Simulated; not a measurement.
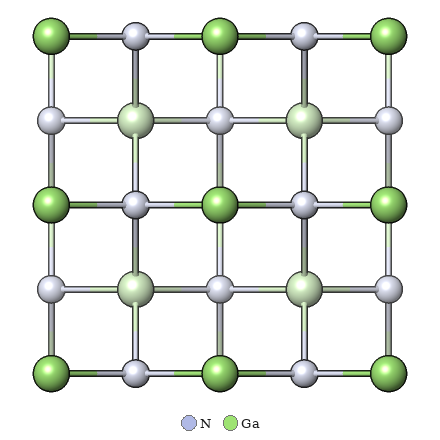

The system is CO on a GaN(100) slab cut from the F-43m phase, its upper half relaxed before the scan (24 atoms of substrate and one adsorbate in a 2 × 2 cell); the picture shows it without the atoms that are moved over the map. CO (O end down) is moved over the surface cell at a fixed height above a rigid substrate; the origin of the map has the adsorbate above Ga21; the height is held at 3.20 Å. Places are given modulo a cell vector. The map is drawn in real space over the plane of the surface. The scan uses a 4 × 4 grid; 9 points were computed and 7 follow by symmetry. Places are given in fractions of the 1 × 1 surface cell. All energies are given in meV relative to the lowest grid point. At a fixed height the lowest place need not be the adsorption site. Level of theory: DFT PBE+D3(BJ), scalar-relativistic, plane waves, PAW. Settings: cutoff 420 eV, k-mesh 4×4×1, gaussian smearing 0.05 eV, no spin polarisation.

Range: position of O25 along the first surface vector from 0.00 to 0.75; position of O25 along the second surface vector from 0.00 to 0.75.

> Predict the map.

The lowest grid point is at a fourfold hollow over a third-layer Ga atom, (2/4, 2/4) of the cell vectors. The highest grid point, the top site over a surface Ga atom, (0/4, 0/4) of the cell vectors, lies 50.4 meV above the lowest.

```
second ↓, first →   0/4   1/4  2/4   3/4
              3/4  41.4  22.4  4.1  22.4
              2/4  32.9  16.2  0.0  16.2
              1/4  41.4  22.4  4.1  22.4
              0/4  50.4  28.8  8.3  28.8
```

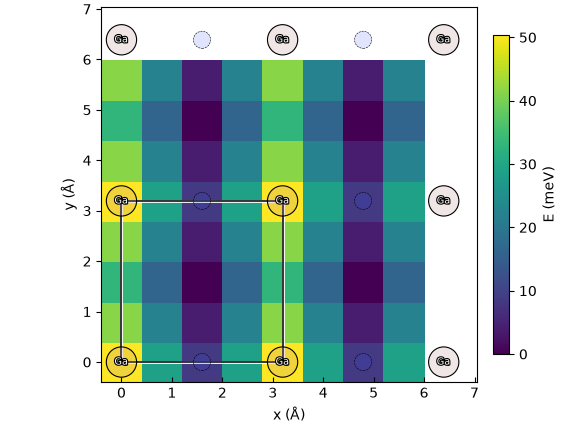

In the figure: one coloured cell a grid point, labelled circles for the atoms of the top layer and small ones for the second layer, the outline of one cell of the 2 × 2 shown.

Each point was launched as `dft run input.yaml --threads 4 --pin off --max-ram 12288MiB --backend cpu --events-out ev --progress --plain --runs-dir out`. Time for the 9 points that were run: 11 min on 4 threads of Arm Neoverse V2, with other jobs on the host.

PAW datasets: the set soft_1.
